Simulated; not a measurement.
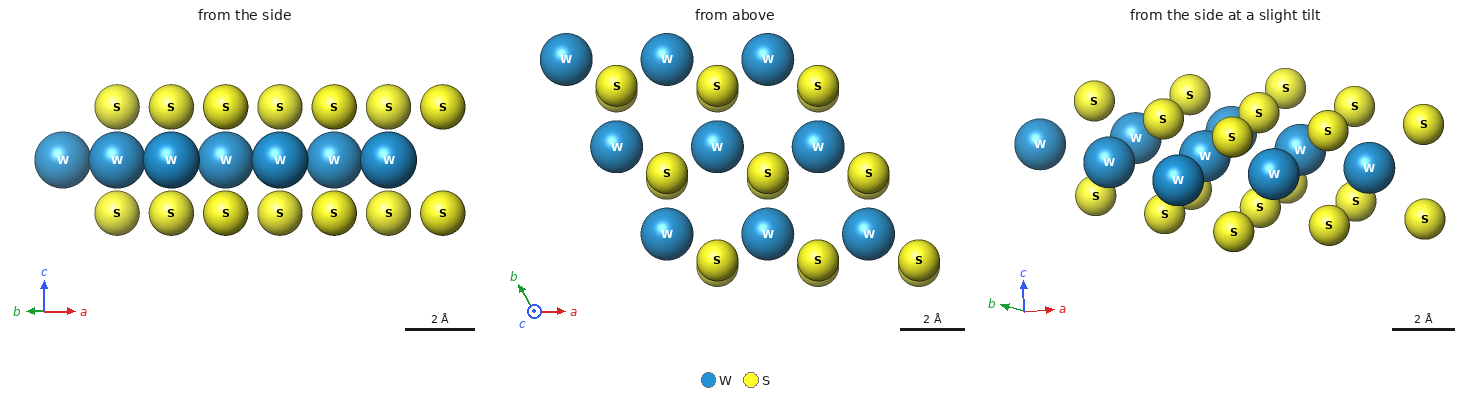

A spheres-only picture of a periodic sheet, seen from the side, from above and from the side at a slight tilt. The surface normal points up in side views; the vacuum is left out. 3×3 cells are drawn in the plane, with atoms at the edges repeated.

The cell holds 1 W, 2 S.

**Give the termination of both faces.**

The top face ends in S, the bottom face in S. The two faces are alike.

**Read the thickness off the scale bar.**

About 3.1 Å from the lowest to the highest atom.

**Go down through the slab and list the planes.**

Three planes: S / W / S.

The structure comes from a structure listed in the Materials Project. The cell was then strained or its atoms displaced on purpose. It was the input of a calculation with the program.

At this level of theory the run's own cell isn't at rest (forces up to 1.0 eV/Å), so its distances can differ from those at equilibrium, the more so the softer the solid.

Run time: the r2SCAN single point behind this (3 atoms in its input) took 1.7 min (wall time) on one thread of AMD EPYC (Zen 3), with a peak memory of 0.73 GiB. The host was shared with other jobs. The program was a development build.
